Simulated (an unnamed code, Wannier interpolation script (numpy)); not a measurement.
# Os: Hall response under strain

How sensitive is the Hall response of Os to the lattice?

Method: PBE, plane waves, spinors with spin–orbit coupling; Wannier interpolation on the unnamed code's states.

## 1. The structure

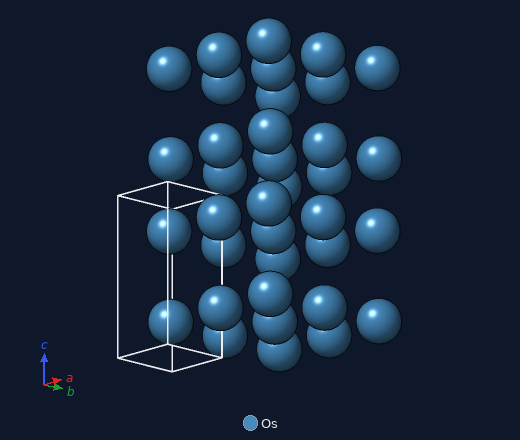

Start, viewed from a free direction; osmium blue. 3×3×2 cells are drawn.

Coordinates:

```cif
data_structure
_symmetry_space_group_name_H-M 'P6_3/mmc'
_symmetry_Int_Tables_number 194
_cell_length_a 2.7341
_cell_length_b 2.7341
_cell_length_c 4.3197
_cell_angle_alpha 90.000
_cell_angle_beta 90.000
_cell_angle_gamma 120.000
_cell_volume 27.96
loop_
_atom_site_label
_atom_site_type_symbol
_atom_site_symmetry_multiplicity
_atom_site_Wyckoff_symbol
_atom_site_fract_x
_atom_site_fract_y
_atom_site_fract_z
_atom_site_occupancy
Os1 Os 2 c 0.33333 0.66667 0.25000 1
```

The cell is taken from the Crystallography Open Database. 

## 2. The state with spin–orbit coupling, the unnamed code

Without spin–orbit coupling the spin Hall conductivity of a non-magnetic crystal vanishes, so the run uses two-component states. It also sets the energy scale for the windows of the Wannier step. A path through the zone is solved too, as a test for the model.

Input file input.yaml:

```yaml
crystal:
  lattice:
    - [2.7341, 0.0, 0.0]
    - [-1.36705, 2.3678000565, 0.0]
    - [0.0, 0.0, 4.3197]
  atoms:
    - { symbol: Os, position: [0.3333333333, 0.6666666667, 0.25] }
    - { symbol: Os, position: [0.6666666667, 0.3333333333, 0.75] }
kpoints:
  mp_grid: { grid: [9, 9, 5] }
  band_path:
    path:
      - [0.0, 0.0, 0.0]
      - [0.5, 0.0, 0.0]
      - [0.3333333333, 0.3333333333, 0.0]
      - [0.0, 0.0, 0.0]
      - [0.0, 0.0, 0.5]
      - [0.5, 0.0, 0.5]
    npoints: 15
scf:
  occupations: { method: fermi_dirac, width: 0.05 }
  n_extra_bands: 22
  max_iter: 120
hamiltonian:
  xc: pbe
magnetization:
  noncollinear: true
  spin_orbit: true
output:
  write_bands: true
  eigenvalues: true
checkpoint:
  write: ck
```

Started as:

```sh
> dft run input.yaml --threads 4 --pin off --max-ram 9216MiB --backend cpu --events-out ev --progress --plain --runs-dir out
```

Numbers of over 12 decimals in the logs are rounded to 6 here.

The log of the run:

```text
scf.n_extra_bands = 22 over 32 filled bands (N_el = 32.0): the run solves 54 bands
Engine: dft, x86_64-unknown-linux-gnu
Pseudopotentials: kind: paw_fr
Pseudopotential: Os, paw_fr, valence charge 16, recommended cutoff 420 eV (normal), Os.paw#standard-fr
Functional definition: PBE
  parameter kappa = 0.804
  parameter beta = 0.066725
  exchange = pbe_x(kappa = kappa, mu = beta*pi^2/3)
[...]
k-point 0: bands = [... 28 lower, 24.2629, 24.2629, 24.5174, 24.5174, 24.8832, 24.8832, 25.9391, 25.9391, ... 18 higher]
  k-point 1: bands = [... 28 lower, 23.8757, 23.8757, 24.6220, 24.6220, 25.1688, 25.1688, 25.4289, 25.4289, ... 18 higher]
  k-point 2: bands = [... 28 lower, 23.0564, 23.0564, 23.3840, 23.3840, 26.3744, 26.3744, 26.5993, 26.5993, ... 18 higher]
  k-point 35: bands = [... 28 lower, 24.4093, 24.4093, 25.3336, 25.3336, 27.6989, 27.6989, 27.7873, 27.7873, ... 18 higher]
[key lines of the parts left out:]
SCF converged after 7 iterations
Magnetization: |M| = 0.0000 μB,  M = (+0.0000, +0.0000, +0.0000) μB
Free energy (F): -22827.686051 eV
Fermi energy:    26.251767 eV
```

Wall time 4.3 s (4 threads of Intel Xeon Platinum 8488C (Sapphire Rapids), shared host); peak memory 0.49 GiB.

This step gave:

```yaml
fermi_energy: 26.25 eV
```

The run, held to time reversal, converged; its Fermi energy lies at 26.25 eV on this program's zero.

## 3. Overlaps and projections

The dense sums are done on a tight-binding model made from this coarse mesh. The frozen window covers the Fermi energy, where the model has to be best; the outer window reaches high to give the trial orbitals states to project on.

Trial orbitals: Os 6s, Os 6p and Os 5d (36 spinor functions). The windows are counted from the Fermi energy of the run before: outer to 42.9 eV above it, frozen to 3.0 eV.

input.yaml, the sections that differ from step 2:

```yaml
kpoints:
  mp_grid: { grid: [9, 9, 5] }
checkpoint:
  read: ck
output:
  wannier:
    kmesh: [6, 6, 3]
    projections:
      - { species: Os, l: s, shell: 6 }
      - { species: Os, l: p, shell: 6 }
      - { species: Os, l: d, shell: 5 }
    seedname: w
    disentanglement:
      window: [14.96, 69.12]
      frozen_window: [14.96, 29.25]
      conv_tol: 1.0e-07
      mix: 1.0
    minimise: true
    conv_tol: 1.0e-05
    max_iter: 1500
    write_tb: true
# crystal, scf, hamiltonian, magnetization: as in step 2
```

The log of the run:

```text
Os: the file doesn't list 6p, so it is added from the neutral free atom; the dataset's partial waves leave at most 5.1e-3 of an orbital's norm unspanned inside its sphere
[...]
Crystal: 2 atoms, lattice volume = 27.965 Å³
Basis set: ecut = 420 eV, 537 PW (Γ)
Bands: 54, of which v1, the nominal top of the filled ones, is band 32 counted from 1 (31 counted from 0)
[...]
WARN: <dir> 4962 periodic images of 4864 elements of H(R) lie 4.88e-4 to 1.95e-3 Å beyond their element's nearest image, near the 9.77e-4 Å window within which an element is shared among its images; whether they share it moves the interpolated H(k) by 8.3e-2 eV (Frobenius norm, root mean square over the Brillouin zone); at the model's own mesh points H(k) does not change
[key lines of the parts left out:]
SCF converged after 2 iterations
Magnetization: |M| = 0.0000 μB,  M = (+0.0000, +0.0000, +0.0000) μB
Free energy (F): -22827.686051 eV
Fermi energy:    26.251759 eV
```

Elapsed: 33 s, on 4 threads; peak memory 0.88 GiB.

Numbers from this step:

```
gauge-invariant spread                         : 30.67 Å²
total spread                                   : 39.27 Å²
line searches of the spread                    : 69
subspace iterations                            : 856
mean miss of frozen states between mesh points : 0.003887 eV
```

## 4. Berry-phase sums

The spin Berry curvature peaks sharply where spin–orbit coupling splits states near the Fermi energy, so the sum is repeated on finer meshes, and a temperature smooths the occupation step.

A script picks the subspace from the projections, lowers the spread by a short descent, and takes spin and orbital operators from the orthonormalised projections. Pairs of states closer than 0.02 eV are damped in the spin and orbital sums (the key broadening serves the optics alone). Meshes are rounded to multiples of the Wannier mesh, and the results are averaged over the point group, which imposes its zeros and equalities. The tops of the windows are set anew from the energies on the Wannier mesh. 

Input file berry.in:

```
seed = w
model = projections
fermi_energy = 26.25177
temperature = 100
threads = 4
electrons = 16
meshes = 30 30 15  60 60 30  90 90 45
reduce_mesh = true
outer_window = 14.96 68.44
frozen_window = 14.96 29.25
subspace_iterations = 15
spread_steps = 150
start = atomic
broadening = 0.2
bands_file = bands.tsv
path = 0 0 0  0.5 0 0  0.33333333 0.33333333 0  0 0 0  0 0 0.5  0.5 0 0.5
check_window = 1.5
```

Started as:

```sh
> python berry.py berry.in
```

The log of the run:

```text
Wannier interpolation of Berry-phase quantities

 bands 88, functions 36, k-points 108 (6 6 3), neighbours 8
 states in the outer window: 64 to 70; frozen: 20 to 24
 subspace: Omega_I = 31.0950 A^2 after 15 iterations; least singular value of the projections 5.26e-02; spread descent 150 steps; share on the trial orbitals 0.9896
 total spread 40.3419 A^2
   n      centre (A)                     spread (A^2)
   1   -0.1891    2.0520    0.9810     1.1090
   2    0.1881    2.0501    0.9802     1.1091
   3    1.5572    0.3162    3.1406     1.1092
   4    1.1802    0.3189    3.1390     1.1091
   5   -0.0261    1.8816    1.6157     1.1882
   6    0.0368    1.8822    1.6161     1.1851
[...]
sums are averaged over 48 operations of the point group (24 with time reversal)
 Fermi level of the model for 16 electrons at 100 K: 26.1401 eV (-112 meV from the typed one)

 bands on the path within 1.5 eV of the Fermi level: miss against the run's own, r.m.s. 19.9 meV, largest 180 meV (667 levels)
 model ready after 49 s

 anomalous Hall conductivity at the Fermi level (S/cm)
   mesh            T = 0: yz          zx          xy    |  T: yz          zx          xy       seconds   points summed
   30   30   15          0.0         0.0         0.0  |         0.0         0.0         0.0      17.8     13500
   60   60   30          0.0         0.0         0.0  |         0.0         0.0         0.0       9.4      9072
   90   90   45          0.0         0.0         0.0  |         0.0         0.0         0.0      25.5     23328
 mesh 30 30 15: spin Hall z:xy x:yz y:zx     -57.3    -273.4    -155.8; orbital    5586.7    6609.7    5435.5; Nernst   0.000   0.000   0.000
 mesh 60 60 30: spin Hall z:xy x:yz y:zx     -31.2    -287.6    -104.8; orbital    5587.9    6579.4    5388.9; Nernst   0.000   0.000   0.000
 mesh 90 90 45: spin Hall z:xy x:yz y:zx     -51.2    -258.0    -108.9; orbital    5590.4    6574.2    5389.7; Nernst   0.000   0.000   0.000
 largest part removed by the averaging on the shifted mesh 30 30 15 (noise of model and mesh): ahc 9, shc 50, ohc 65

 at the Fermi level, T = 100 K: states below 16.001, density of states 1.249 /eV a cell
[...]
plasma energies xx yy zz (eV):    7.148    7.148    9.797
[...]
spin Hall conductivity ((hbar/e) S/cm); rows current, columns field
   x         0.0        0.0        0.0
             0.0        0.0     -258.0
             0.0      108.9        0.0
   y         0.0        0.0      258.0
             0.0        0.0        0.0
          -108.9        0.0        0.0
   z         0.0      -51.2        0.0
            51.2        0.0        0.0
             0.0        0.0        0.0
 orbital (atom-centred) Hall conductivity ((hbar/e) S/cm); rows current, columns field
   x         0.0        0.0        0.0
             0.0        0.0     6574.2
             0.0    -5389.7        0.0
   y         0.0        0.0    -6574.2
             0.0        0.0        0.0
          5389.7        0.0        0.0
   z         0.0     5590.4        0.0
         -5590.4        0.0        0.0
             0.0        0.0        0.0
[...]
done after 101 s
```

It took 1.7 min on 4 threads; peak memory 0.55 GiB; 4.6 min of CPU time.

Counting electrons on the dense mesh moves the Fermi energy by -112 meV from the typed one; the mesh and smearing of the self-consistent run and the miss of the model all enter. All sums of the script use the moved value.

The model follows the run's bands within 1.5 eV of the Fermi energy to 20 meV r.m.s. and 180 meV at worst, inside the 50 and 400 meV that were set as limits.

On the meshes from coarse to fine the spin Hall component z:xy at 100 K reads -57, -31 and -51 (hbar/e) S/cm. The last step changes it by about 39 %, so the sum is not converged.

T = 100 K, mesh [90, 90, 45]. Table of spin Hall conductivity by shift of the Fermi energy, zero at the neutral filling; values in (hbar/e) S/cm:

```tsv
shift of the Fermi energy (eV)	z:xy	x:yz	y:zx
-1.50	-206	-318	-376
-1.25	125	95.5	-77
-1.00	-57.5	-92.1	-35.6
-0.75	-278	-337	-178
-0.50	-283	-410	-191
-0.25	-188	-325	-165
0.00	-51.2	-258	-109
0.25	79.7	-226	-99
0.50	273	24.8	96.2
0.75	408	35	334
1.00	566	3.6	671
1.25	412	-389	456
1.50	344	161	721
```

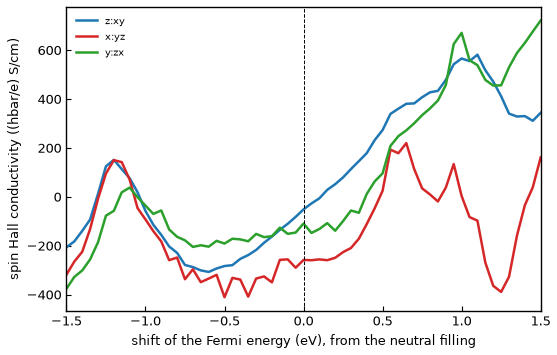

Spin Hall conductivity against shift of the Fermi energy.

## 5. The state with spin–orbit coupling, the unnamed code

The cell is changed (axial strain +0.040, counted from the unstrained cell), and the chain is run anew.

The cell differs from the one that the last finished run ended in (a 2.734 → 2.681 Å, b 2.734 → 2.681 Å, c 4.320 → 4.492 Å).

input.yaml, the sections that differ from step 3:

```yaml
crystal:
  lattice:
    - [2.68100563, 0.0, 0.0]
    - [-1.34050281, 2.32181898, 0.0]
    - [0.0, 0.0, 4.492488]
  atoms:
    - { symbol: Os, position: [0.3333333333, 0.6666666667, 0.25] }
    - { symbol: Os, position: [0.6666666667, 0.3333333333, 0.75] }
kpoints:
  mp_grid: { grid: [9, 9, 5] }
  band_path:
    path:
      - [0.0, 0.0, 0.0]
      - [0.5000000005, 6.0e-10, 0.0]
      - [0.3333333337, 0.3333333336, 0.0]
      - [0.0, 0.0, 0.0]
      - [0.0, 0.0, 0.5]
      - [0.5000000005, 6.0e-10, 0.5]
    npoints: 15
output:
  write_bands: true
  eigenvalues: true
checkpoint:
  write: ck
# scf, hamiltonian, magnetization: as in step 3
```

Started as:

```sh
> dft run input.yaml --threads 4 --pin off --max-ram 9216MiB --backend cpu --events-out ev --progress --plain --runs-dir out
```

The log of the run:

```text
[...]
Crystal: 2 atoms, lattice volume = 27.965 Å³
Basis set: ecut = 420 eV, 549 PW (Γ)
Bands: 54, of which v1, the nominal top of the filled ones, is band 32 counted from 1 (31 counted from 0)
Symmetry: 24 space group operations + 24 with time reversal
[...]
k-points: 36 of 405
Projection manifold: j_resolved (fully-relativistic pseudo-atomic orbitals)
[...]
k-point 0: bands = [... 28 lower, 24.1967, 24.1967, 24.9570, 24.9570, 25.3122, 25.3122, 25.4126, 25.4126, ... 18 higher]
  k-point 1: bands = [... 28 lower, 23.8864, 23.8864, 24.1882, 24.1882, 25.4541, 25.4541, 25.8246, 25.8246, ... 18 higher]
  k-point 2: bands = [... 28 lower, 23.2926, 23.2926, 23.5540, 23.5540, 26.4247, 26.4247, 26.7503, 26.7503, ... 18 higher]
  k-point 35: bands = [... 28 lower, 24.2749, 24.2749, 25.1407, 25.1407, 27.8216, 27.8216, 27.9261, 27.9261, ... 18 higher]
[key lines of the parts left out:]
SCF converged after 7 iterations
Magnetization: |M| = 0.0000 μB,  M = (+0.0000, +0.0000, +0.0000) μB
Free energy (F): -22827.552522 eV
Fermi energy:    26.314355 eV
```

Wall time 5.3 s (4 threads); peak memory 0.49 GiB; 19 s of CPU time.

Read from the output:

| Quantity | Value |
| --- | --- |
| Fermi energy | 26.31 eV |

The run, held to time reversal, converged; its Fermi energy lies at 26.31 eV on this program's zero.

## 6. The Wannier set

The Wannier step is made anew for this run.

Trial orbitals: Os 6s, Os 6p and Os 5d (36 spinor functions). The windows are counted from the Fermi energy of the run before: outer to 42.9 eV above it, frozen to 3.0 eV.

input.yaml, the sections that differ from step 5:

```yaml
kpoints:
  mp_grid: { grid: [9, 9, 5] }
checkpoint:
  read: ck
output:
  wannier:
    kmesh: [6, 6, 3]
    projections:
      - { species: Os, l: s, shell: 6 }
      - { species: Os, l: p, shell: 6 }
      - { species: Os, l: d, shell: 5 }
    seedname: w
    disentanglement: { window: [14.96, 69.18], frozen_window: [14.96, 29.31] }
# crystal, scf, hamiltonian, magnetization: as in step 5
```

The log of the run:

```text
[...]
Crystal: 2 atoms, lattice volume = 27.965 Å³
Basis set: ecut = 420 eV, 549 PW (Γ)
Bands: 54, of which v1, the nominal top of the filled ones, is band 32 counted from 1 (31 counted from 0)
Symmetry: 24 space group operations + 24 with time reversal
[...]
k-points: 36 of 405
Projection manifold: j_resolved (fully-relativistic pseudo-atomic orbitals)
[...]
k-point 0: bands = [... 28 lower, 24.1967, 24.1967, 24.9570, 24.9570, 25.3122, 25.3122, 25.4126, 25.4126, ... 18 higher]
  k-point 1: bands = [... 28 lower, 23.8864, 23.8864, 24.1882, 24.1882, 25.4541, 25.4541, 25.8246, 25.8246, ... 18 higher]
  k-point 2: bands = [... 28 lower, 23.2926, 23.2926, 23.5540, 23.5540, 26.4247, 26.4247, 26.7503, 26.7503, ... 18 higher]
  k-point 35: bands = [... 28 lower, 24.2749, 24.2749, 25.1407, 25.1407, 27.8216, 27.8216, 27.9261, 27.9261, ... 18 higher]
[key lines of the parts left out:]
SCF converged after 2 iterations
Magnetization: |M| = 0.0000 μB,  M = (+0.0000, +0.0000, +0.0000) μB
Free energy (F): -22827.552522 eV
Fermi energy:    26.314352 eV
```

Elapsed: 19 s, on 4 threads; peak memory 0.91 GiB.

The run wrote the overlaps, projections and energies for the next step.

## 7. Sums over the zone

The script again builds its own model from the overlaps and sums it.

Input file berry.in:

```
seed = w
model = projections
fermi_energy = 26.31435
temperature = 100
threads = 4
electrons = 16
meshes = 30 30 15  60 60 30  90 90 45
reduce_mesh = true
outer_window = 14.96 68.09
frozen_window = 14.96 29.31
subspace_iterations = 15
spread_steps = 150
start = atomic
l_leaves_out = 3 4  # p shells of the metals
broadening = 0.1
bands_file = bands.tsv
path = 0 0 0  0.5 6e-10 0  0.33333333 0.33333333 0  0 0 0  0 0 0.5  0.5 6e-10 0.5
check_window = 1.5
```

Started as:

```sh
> python berry.py berry.in
```

The log of the run:

```text
Wannier interpolation of Berry-phase quantities

 bands 86, functions 36, k-points 108 (6 6 3), neighbours 8
 states in the outer window: 62 to 68; frozen: 20 to 24
 subspace: Omega_I = 31.1569 A^2 after 15 iterations; least singular value of the projections 5.63e-02; spread descent 150 steps; share on the trial orbitals 0.9900
 total spread 40.4498 A^2
   n      centre (A)                     spread (A^2)
   1   -0.2094    2.0589    1.2799     1.1528
   2   -0.1839    2.0367    0.9815     1.1392
   3    1.5368    0.2748    3.5141     1.1337
   4    1.5251    0.2846    3.2299     1.1369
   5   -0.0015    1.9041    0.5784     1.1978
   6   -0.0437    1.9022    1.6829     1.2033
[...]
sums are averaged over 48 operations of the point group (24 with time reversal)
 Fermi level of the model for 16 electrons at 100 K: 26.1294 eV (-185 meV from the typed one)

 bands on the path within 1.5 eV of the Fermi level: miss against the run's own, r.m.s. 13.6 meV, largest 78 meV (742 levels)
 model ready after 49 s

 anomalous Hall conductivity at the Fermi level (S/cm)
   mesh            T = 0: yz          zx          xy    |  T: yz          zx          xy       seconds   points summed
   30   30   15          0.0         0.0         0.0  |         0.0         0.0         0.0      15.9     13500
   60   60   30          0.0         0.0         0.0  |         0.0         0.0         0.0       9.9      9072
   90   90   45          0.0         0.0         0.0  |         0.0         0.0         0.0      27.4     23328
 mesh 30 30 15: spin Hall z:xy x:yz y:zx    -104.8    -429.9      -6.5; orbital    4157.8    5161.7    4137.6; Nernst   0.000   0.000   0.000
 mesh 60 60 30: spin Hall z:xy x:yz y:zx    -120.6    -449.4     -69.5; orbital    4163.9    5163.1    4104.5; Nernst   0.000   0.000   0.000
 mesh 90 90 45: spin Hall z:xy x:yz y:zx    -131.4    -461.7     -67.1; orbital    4155.2    5162.3    4130.4; Nernst   0.000   0.000   0.000
 largest part removed by the averaging on the shifted mesh 30 30 15 (noise of model and mesh): ahc 6, shc 31, ohc 94

 at the Fermi level, T = 100 K: states below 15.992, density of states 1.302 /eV a cell
[...]
plasma energies xx yy zz (eV):    7.883    7.883    8.944
[...]
spin Hall conductivity ((hbar/e) S/cm); rows current, columns field
   x         0.0        0.0        0.0
             0.0        0.0     -461.7
             0.0       67.1        0.0
   y         0.0        0.0      461.7
             0.0        0.0        0.0
           -67.1        0.0        0.0
   z         0.0     -131.4        0.0
           131.4        0.0        0.0
             0.0        0.0        0.0
 orbital (atom-centred) Hall conductivity ((hbar/e) S/cm); rows current, columns field
   x         0.0        0.0        0.0
             0.0        0.0     5162.3
             0.0    -4130.4        0.0
   y         0.0        0.0    -5162.3
             0.0        0.0        0.0
          4130.4        0.0        0.0
   z         0.0     4155.2        0.0
         -4155.2        0.0        0.0
             0.0        0.0        0.0
[...]
done after 102 s
```

Wall time 1.7 min (4 threads); peak memory 0.53 GiB; 4.5 min of CPU time.

Counting electrons on the dense mesh moves the Fermi energy by -185 meV from the typed one; the mesh and smearing of the self-consistent run and the miss of the model all enter. All sums of the script use the moved value.

The model follows the run's bands within 1.5 eV of the Fermi energy to 14 meV r.m.s. and 78 meV at worst, inside the 50 and 400 meV that were set as limits.

On the meshes from coarse to fine the spin Hall component z:xy at 100 K reads -105, -121 and -131 (hbar/e) S/cm. The last step changes it by about 8 %, in the same direction as the step before and not much less, so it is still drifting.

(Continued in part 2 of 2.)

[Logs and program files are shortened in this print: banners, set-up blocks, solver, clock and traceback lines can be left out without a mark of their own.]

[Logs are printed without paths, hosts, clocks, repeated set-up lines and the standing remarks that a program may print on its own settings, such as how far it seeks lower states.]

[Hosts, paths, dates, database ids (printed as entryN), source tags and the programs' standing remarks are cut or masked in the printed files.]

[Where a cell is said to come from a database of computed structures, the database is the Materials Project.]

[Lattice constants of own cells that a recipe calls measured were typed without a cited source.]
